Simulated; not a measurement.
# Monolayer NdI2: surface electronic structure, part 3 of 4

Wanted: the bands by layer, the work function or ionisation potential, and valence spectra of monolayer NdI2. Spin–orbit coupling is left out of the bands unless a step names it.

DFT, LDA+U, plane-wave PAW, default files, scalar-relativistic.

So far, work function, upper face (eV): step 3 (relaxing the atoms) 4.66; step 4 (bands by layer) 5.06.

In doubt: a part-filled 4f shell, where there is one, can sit in one of many states, so energies may not be the lowest and differences between runs may mislead; derivatives with an open 4f shell can jump between states, which bears on forces and vibrations.

## (5) Before relaxation

The unrelaxed cell shows how much of the result comes from relaxation.

Input file input.yaml:

```yaml
crystal:
  lattice:
    - [3.884679952, 0.0, 0.0]
    - [0.0, 3.884679952, 0.0]
    - [0.0, 0.0, 18.7766212159]
  atoms:
    - { symbol: I, position: [0.0, 0.0, 0.600567114] }
    - { symbol: Nd, position: [0.5, 0.5, 0.5], spin: 3.0 }
    - { symbol: I, position: [0.0, 0.0, 0.399432886] }
magnetization:
  spin_polarized: true
kpoints:
  mp_grid: { grid: [10, 10, 1] }
scf:
  occupations: { method: fermi_dirac, width: 0.05 }
  n_extra_bands: 8
hamiltonian:
  xc: lda
  pseudopotentials: { kind: paw }
  hubbard: [{ species: Nd, l: f, u_eff: 6 }]
output:
  forces: true
  write_potential: true
  volumetric_format: []
  efg: { contact_densities: true }
  dos:
    projected: true
    de: 0.05
    e_range: [-30, 12]
    method: { smearing: { sigma: 0.15, scheme: gaussian } }
  eigenstates:
    kpoints:
      - [0.5, 0.5, 0.0]
      - [0.475, 0.475, 0.0]
      - [0.45, 0.45, 0.0]
      - [0.425, 0.425, 0.0]
      - [0.4, 0.4, 0.0]
      - [0.375, 0.375, 0.0]
      # [... 40 more points ...]
      - [0.5, 0.42857143, 0.0]
      - [0.5, 0.46428571, 0.0]
    e_range: [-8.0, 4.0]
    unfold:
      supercell_matrix: [[1, 0, 0], [0, 1, 0], [0, 0, 1]]
      layers:
        axis: 3
        edges: [0.186402, 0.424575, 0.468045, 0.531955, 0.575425, 0.813598]
```

Run with:

```bash
> dft run input.yaml --threads 4 --pin off --max-ram 12288MiB --backend cpu --events-out ev --progress --plain --runs-dir out
```

Numbers of over 12 decimals in the logs are rounded to 6 here.

Log:

```text
[...]
Crystal: 3 atoms, lattice volume = 283.353 Å³
Basis set: ecut = 420 eV, 5607 PW (Γ)
Bands: 37, of which v1, the nominal top of the filled ones, is band 24 counted from 1 (23 counted from 0)
Symmetry: 16 space group operations
[...]
k-points: 21 of 100
[...]
SCF iter   1: F=—  HF=-21858.079999 eV  |F-HF|=—  |Δ(HF+E_count)|=         —  Δρ=1.84e-2 (↑1.59e-2 ↓1.84e-2)  dr2=1.19e0  dr2_m=6.86e-1  M=3.058 μB ∫|m|=3.125 μB  β_m=0.30  ethr=3.10e-3  ⟨swp⟩=9.6  Hψ=8617  notcnv=0  defer=10
[...]
SCF iter  14: F=—  HF=-21858.656806 eV  |F-HF|=—  |Δ(HF+E_count)|=   1.14e-4  Δρ=8.19e-5 (↑8.19e-5 ↓1.52e-5)  dr2=1.78e-5  dr2_m=4.57e-6  M=4.000 μB ∫|m|=4.115 μB  β_m=0.89  ethr=4.07e-8  ⟨swp⟩=2.7  Hψ=3053  notcnv=0
Bands: 32, of which v1, the nominal top of the filled ones, is band 24 counted from 1 (23 counted from 0)
Symmetry: 4 space group operations
k-points: 31 of 100
[...]
SCF iter   1: F=—  HF=-21858.700228 eV  |F-HF|=—  |Δ(HF+E_count)|=         —  Δρ=1.21e-2 (↑1.21e-2 ↓2.42e-5)  dr2=5.26e-2  dr2_m=9.58e-2  M=4.000 μB ∫|m|=4.123 μB  ethr=2.08e-6  ⟨swp⟩=14.6  Hψ=17782  notcnv=0  defer=4
[...]
SCF iter  30: F=-21858.702786 eV  HF=-21858.702786 eV  |F-HF|=7.75e-10  |Δ(HF+E_count)|=   7.78e-9  Δρ=4.43e-7 (↑4.43e-7 ↓1.02e-7)  dr2=7.06e-10  dr2_m=1.52e-10  M=4.000 μB ∫|m|=4.128 μB  ethr=4.74e-12  ⟨swp⟩=7.0  Hψ=12887  notcnv=0
SCF 1 converged in 30 iterations: F = -21858.702786 eV  dr2 = 7.06e-10
[...]
SCF converged after 44 iterations (14 of them in the search for the orbital order of the open f shells)
[...]
Magnetization: 4.0000 μB (26.0000 up, 22.0000 down)
Absolute magnetization: 4.1265 μB (∫|ρ↑−ρ↓|, with the PAW one-centre terms)
[...]
Per-site moments (μB) at R_I (Å): [(-0.023033, 1.374998), (3.880531, 1.374998), (-0.023033, 1.374998)]
Free energy (F): -21858.702786 eV
[...]
Internal energy: -21858.701222 eV  (E = F + TS)
E sigma→0 (E₀):  -21858.702004 eV
Entropy (-TS):   -0.001564 eV (-0.521 meV/atom)
Fermi energy:    0.139459 eV
[...]
--- Forces (eV/Å), atoms counted from 1 ---
  atom   1  I      0.02428107     0.02428107    -0.00916143
  atom   2  Nd     0.00000000     0.00000000     0.00000000
  atom   3  I     -0.02428107    -0.02428107     0.00916143
  max |Σ_I F_I| component: 6.94e-18 eV/Å
[...]
atom   1  I  V_zz =    -4.753618   η = 0.0200   by run symmetry: allowed
[...]
atom   2  Nd V_zz =    +2.231223   η = 0.1346   by run symmetry: allowed
[...]
atom   3  I  V_zz =    -4.753618   η = 0.0200   by run symmetry: allowed
[...]
--- Band table (eV; the first three rows and the last of 62) ---
  k-point 0 ↑: bands = [... 20 lower, -1.6963, -1.6595, -0.5343, -0.5145, -0.0952, 0.0533, 0.1407, 2.1765, ... 4 higher]
  k-point 1 ↑: bands = [... 20 lower, -1.7103, -1.6604, -0.5239, -0.5037, -0.2516, -0.0296, 0.5378, 2.3407, ... 4 higher]
  k-point 2 ↑: bands = [... 20 lower, -1.7173, -1.5500, -0.5145, -0.4635, -0.3392, -0.0821, 0.9699, 2.7142, ... 4 higher]
  k-point 30 ↓: bands = [... 20 lower, -3.3671, -1.3464, 2.1864, 4.5199, 4.5207, 4.5385, 5.0188, 5.5894, ... 4 higher]
Occupation matrices written to <dir>
```

Run time: 57 s. Hardware: 4 threads of Intel Xeon Platinum 8488C (Sapphire Rapids), shared host; peak memory 1.1 GiB; 3.5 min of CPU time.

Numbers from this step:

```
free energy               : -21858.7028 eV
energy at zero smearing   : -21858.7020 eV
smearing term TS          : 0.001564 eV
Fermi energy              : 0.1395 eV
gap by band count         : 0.08745 eV
absolute magnetization    : 4.127 μB
site moments              : -0.02303, 3.881, -0.02303 μB
DOS at the Fermi level    : 0.1998 states/eV/cell
work function, upper face : 5.071 eV
work function, lower face : 5.071 eV
```

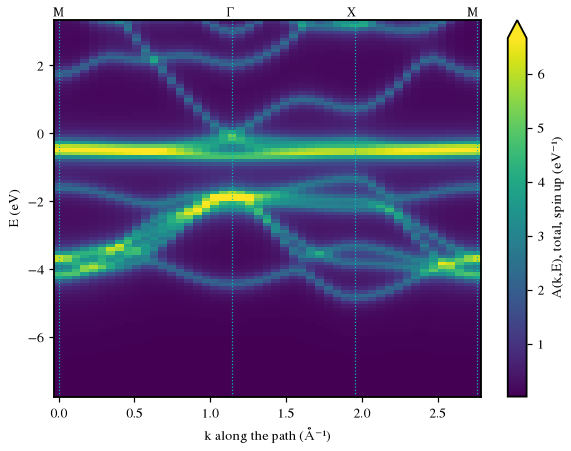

A(k,E), total, spin up over k along the path and E. Zero: Fermi level.

Peaks of A(k,E) at the labelled points: for each region the eleven nearest the zero at most, each over 6 % of that point's highest, and the highest may be left out; weight and spread sum the levels within three half widths or 0.3 eV, so near peaks share levels. Peaks of the spectral function, the first 40 of 66 rows:

| point | weight on | E (eV) | A (1/eV) | weight near the peak | rms spread of levels (eV) |
| --- | --- | --- | --- | --- | --- |
| M | total | -4.14 | 9.07 | 5 | 0.178 |
| M | total | -3.64 | 11.23 | 6 | 0.075 |
| M | total | -1.54 | 3.972 | 2 | 0.058 |
| M | total | -0.48 | 6.76 | 4 | 0.084 |
| M | total | 1.76 | 2.645 | 2 | 0.15 |
| M | total | 2.04 | 2.637 | 2 | 0.15 |
| M | top | -4.14 | 3.027 | 1.583 | 0.159 |
| M | top | -3.62 | 3.549 | 1.924 | 0.076 |
| M | top | -1.54 | 1.105 | 0.578 | 0.057 |
| M | top | 1.76 | 0.778 | 0.608 | 0.15 |
| M | top | 2.04 | 0.804 | 0.608 | 0.15 |
| M | middle | -4.12 | 0.488 | 0.431 | 0.215 |
| M | middle | -3.66 | 1.524 | 0.867 | 0.146 |
| M | middle | -1.58 | 0.494 | 0.181 | 0.051 |
| M | middle | -0.48 | 5.737 | 3.461 | 0.083 |
| Γ | total | -4.38 | 3.859 | 2 | 0.054 |
| Γ | total | -1.84 | 13.91 | 10 | 0.208 |
| Γ | total | -0.66 | 5.118 | 3 | 0.202 |
| Γ | total | -0.08 | 5.37 | 3 | 0.097 |
| Γ | total | 0.5 | 2.714 | 1 | 0 |
| Γ | total | 2.04 | 2.605 | 2 | 0.186 |
| Γ | total | 2.4 | 2.695 | 2 | 0.186 |
| Γ | total | 3.04 | 3.266 | 2 | 0.094 |
| Γ | top | -4.38 | 0.905 | 0.467 | 0.054 |
| Γ | top | -1.84 | 4.626 | 3.36 | 0.208 |
| Γ | top | -0.1 | 0.351 | 0.173 | 0.094 |
| Γ | top | 2.04 | 0.617 | 0.491 | 0.186 |
| Γ | top | 2.4 | 0.682 | 0.491 | 0.186 |
| Γ | top | 3.06 | 0.954 | 0.596 | 0.094 |
| Γ | top | 3.14 | 0.956 | 0.596 | 0.094 |
| Γ | middle | -4.38 | 1.012 | 0.528 | 0.054 |
| Γ | middle | -1.82 | 1.2 | 0.684 | 0.173 |
| Γ | middle | -0.66 | 4.073 | 2.492 | 0.197 |
| Γ | middle | -0.08 | 3.713 | 2.122 | 0.096 |
| Γ | middle | 0.5 | 1.567 | 0.577 | 0 |
| Γ | middle | 2.04 | 0.564 | 0.396 | 0.186 |
| Γ | middle | 2.4 | 0.538 | 0.396 | 0.186 |
| Γ | middle | 3.04 | 0.717 | 0.433 | 0.094 |
| X | total | -3.76 | 4.33 | 3 | 0.211 |
| X | total | -3.3 | 3.664 | 3 | 0.239 |

From the Fermi level. Planar mean, electrostatic potential against z:

| z (Å) | planar mean, electrostatic potential (eV) |
| --- | --- |
| 0 | 5.07 |
| 2 | 5.07 |
| 4 | 5.07 |
| 6 | 4.43 |
| 8 | -3.20 |
| 10 | -5.05 |
| 12 | -0.272 |
| 14 | 5.05 |
| 16 | 5.07 |
| 18 | 5.07 |

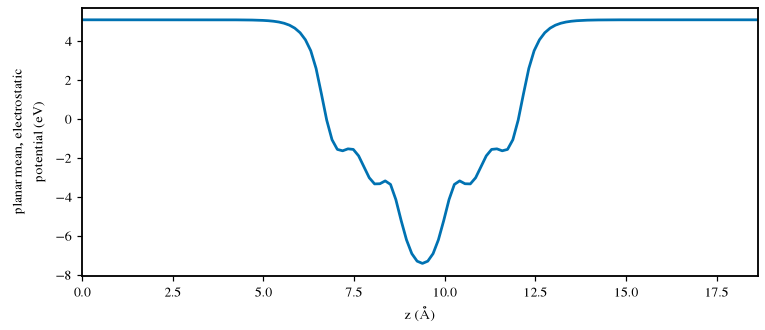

Planar mean, electrostatic potential against z.

Levels are drawn here with a half width of 0.15 eV, so heights of A(k,E) don't compare between steps with other widths.

Side by side:

| quantity | this run | base run | difference |
| --- | --- | --- | --- |
| work function, upper face (eV) | 5.0706 | 5.0634 | 0.00720 |
| work function, lower face (eV) | 5.0706 | 5.0634 | 0.00720 |
| DOS at the Fermi level (states/eV/cell) | 0.1998 | 0.2387 | -0.0389 |

## (6) Maps in the surface zone

Analysers record intensity over the zone at fixed energy, so the same weights are taken on a square grid of wave vectors.

input.yaml, the sections that differ from step 5:

```yaml
crystal:
  lattice:
    - [3.884679952, 0.0, 0.0]
    - [0.0, 3.884679952, 0.0]
    - [0.0, 0.0, 18.7766212159]
  atoms:
    - { symbol: I, position: [0.0, 0.0, 0.5991838751] }
    - { symbol: Nd, position: [0.5, 0.5, 0.5], spin: 3.0 }
    - { symbol: I, position: [0.0, 0.0, 0.4008161249] }
output:
  forces: true
  write_potential: true
  volumetric_format: []
  eigenstates:
    kpoints:
      - [0.3798792, 0.3798792, 0.0]
      - [0.4315559, 0.3798792, 0.0]
      - [0.4832327, 0.3798792, 0.0]
      - [-0.4650906, 0.3798792, 0.0]
      - [-0.4134139, 0.3798792, 0.0]
      - [-0.3617371, 0.3798792, 0.0]
      # [... 83 more points ...]
      - [0.0, -0.0516767, 0.0]
      - [0.0, 0.0, 0.0]
    e_range: [-3.0, 1.5]
    unfold:
      supercell_matrix: [[1, 0, 0], [0, 1, 0], [0, 0, 1]]
      layers:
        axis: 3
        edges: [0.187785, 0.425612, 0.468045, 0.531955, 0.574387, 0.812215]
# magnetization, kpoints, scf, hamiltonian: as in step 5
```

Log:

```text
[...]
Crystal: 3 atoms, lattice volume = 283.353 Å³
Basis set: ecut = 420 eV, 5607 PW (Γ)
Bands: 37, of which v1, the nominal top of the filled ones, is band 24 counted from 1 (23 counted from 0)
Symmetry: 16 space group operations
[...]
k-points: 21 of 100
[...]
SCF iter   1: F=—  HF=-21858.111951 eV  |F-HF|=—  |Δ(HF+E_count)|=         —  Δρ=1.84e-2 (↑1.59e-2 ↓1.84e-2)  dr2=1.22e0  dr2_m=6.86e-1  M=3.060 μB ∫|m|=3.125 μB  β_m=0.30  ethr=3.10e-3  ⟨swp⟩=9.8  Hψ=8724  notcnv=0  defer=8
[...]
SCF iter  14: F=—  HF=-21858.651958 eV  |F-HF|=—  |Δ(HF+E_count)|=   7.93e-6  Δρ=7.11e-5 (↑7.11e-5 ↓1.67e-5)  dr2=1.28e-5  dr2_m=3.72e-6  M=4.000 μB ∫|m|=4.114 μB  β_m=0.89  ethr=5.81e-8  ⟨swp⟩=2.6  Hψ=2885  notcnv=0
Bands: 32, of which v1, the nominal top of the filled ones, is band 24 counted from 1 (23 counted from 0)
Symmetry: 4 space group operations
k-points: 31 of 100
[...]
SCF iter   1: F=—  HF=-21858.697193 eV  |F-HF|=—  |Δ(HF+E_count)|=         —  Δρ=1.21e-2 (↑1.21e-2 ↓2.58e-5)  dr2=5.27e-2  dr2_m=9.56e-2  M=4.000 μB ∫|m|=4.122 μB  ethr=2.08e-6  ⟨swp⟩=14.7  Hψ=17875  notcnv=0  defer=4
[...]
SCF iter  29: F=-21858.699781 eV  HF=-21858.699781 eV  |F-HF|=1.75e-8  |Δ(HF+E_count)|=   6.99e-9  Δρ=8.28e-7 (↑8.28e-7 ↓5.68e-7)  dr2=2.03e-8  dr2_m=2.17e-10  M=4.000 μB ∫|m|=4.128 μB  ethr=3.75e-12  ⟨swp⟩=6.9  Hψ=12976  notcnv=0
SCF 1 converged in 29 iterations: F = -21858.699781 eV  dr2 = 2.03e-8
[...]
SCF converged after 43 iterations (14 of them in the search for the orbital order of the open f shells)
[...]
Magnetization: 4.0000 μB (26.0000 up, 22.0000 down)
Absolute magnetization: 4.1260 μB (∫|ρ↑−ρ↓|, with the PAW one-centre terms)
[...]
Per-site moments (μB) at R_I (Å): [(-0.022798, 1.368958), (3.875749, 1.368958), (-0.022798, 1.368958)]
Free energy (F): -21858.699781 eV
[...]
Internal energy: -21858.697958 eV  (E = F + TS)
E sigma→0 (E₀):  -21858.698870 eV
Entropy (-TS):   -0.001823 eV (-0.608 meV/atom)
Fermi energy:    0.144205 eV
[...]
--- Forces (eV/Å), atoms counted from 1 ---
  atom   1  I      0.02544853     0.02544853     0.12636039
  atom   2  Nd     0.00000000     0.00000000     0.00000000
  atom   3  I     -0.02544853    -0.02544853    -0.12636039
  max |Σ_I F_I| component: 3.47e-18 eV/Å
--- Band table (eV; the first three rows and the last of 62) ---
  k-point 0 ↑: bands = [... 20 lower, -1.7283, -1.6905, -0.5268, -0.5082, -0.0872, 0.0773, 0.1131, 2.2152, ... 4 higher]
  k-point 1 ↑: bands = [... 20 lower, -1.7422, -1.6932, -0.5171, -0.4971, -0.2456, -0.0127, 0.5272, 2.3869, ... 4 higher]
  k-point 2 ↑: bands = [... 20 lower, -1.7593, -1.5802, -0.5069, -0.4569, -0.3278, -0.0650, 0.9693, 2.7560, ... 4 higher]
  k-point 30 ↓: bands = [... 20 lower, -3.3832, -1.3050, 2.1872, 4.5603, 4.6007, 4.6014, 5.1572, 5.6020, ... 4 higher]
Occupation matrices written to <dir>
```

The job ended after 63 s (4 threads; peak memory 1.6 GiB).

Numbers from this step:

| Property | Result |
| --- | --- |
| free energy | -21858.6998 eV |
| energy at zero smearing | -21858.6989 eV |
| smearing term TS | 0.001823 eV |
| Fermi energy | 0.1442 eV |
| absolute magnetization | 4.126 μB |
| site moments | -0.02280, 3.876, -0.02280 μB |
| work function, upper face | 5.063 eV |
| work function, lower face | 5.063 eV |

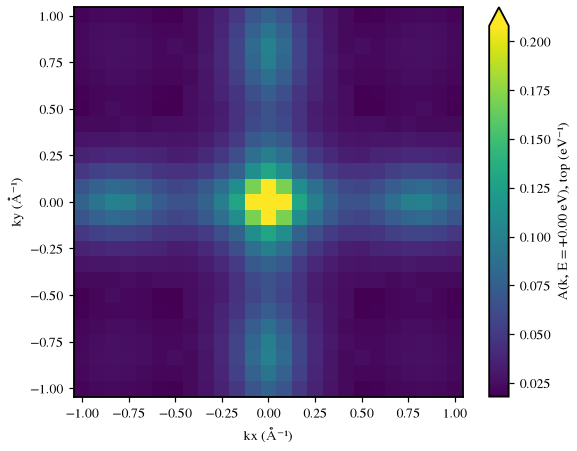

A(k, E = +0.00 eV), top over kx and ky. Zero: Fermi level; centre [0, 0, 0]; axes [1, 0, 0], [0, 1, 0].

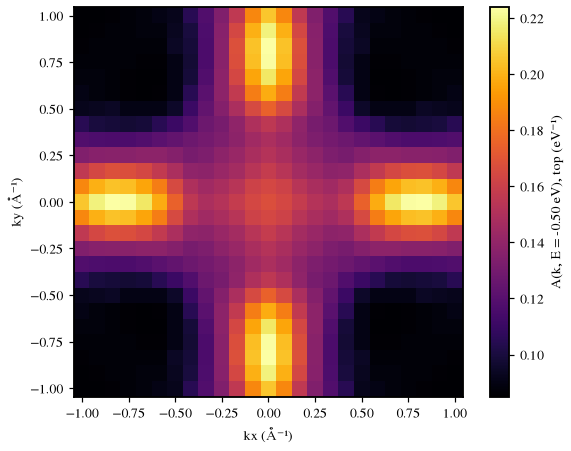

A(k, E = -0.50 eV), top over kx and ky. Zero: Fermi level; centre [0, 0, 0]; axes [1, 0, 0], [0, 1, 0].

Levels are drawn here with a half width of 0.15 eV, so heights of A(k,E) don't compare between steps with other widths.

In the map at +0.00 eV the intensity peaks 0.00 Å⁻¹ from the map's centre (the map runs past the first zone), and 5 % of the points pass 30 % of that peak; the grid step of 0.08 Å⁻¹ is coarse against sharp contours.

(Continued in part 4 of 4.)

[Logs are printed without paths, hosts, clocks, repeated set-up lines and the standing remarks that a program may print on its own settings, such as how far it seeks lower states.]

[Hosts, paths, dates, database ids (printed as entryN), source tags and the programs' standing remarks are cut or masked in the printed files.]

[Maps of the electrostatic potential energy from the program leave out the sawtooth potential of an applied field or a dipole correction, so their vacuum need not be flat; work functions include it.]
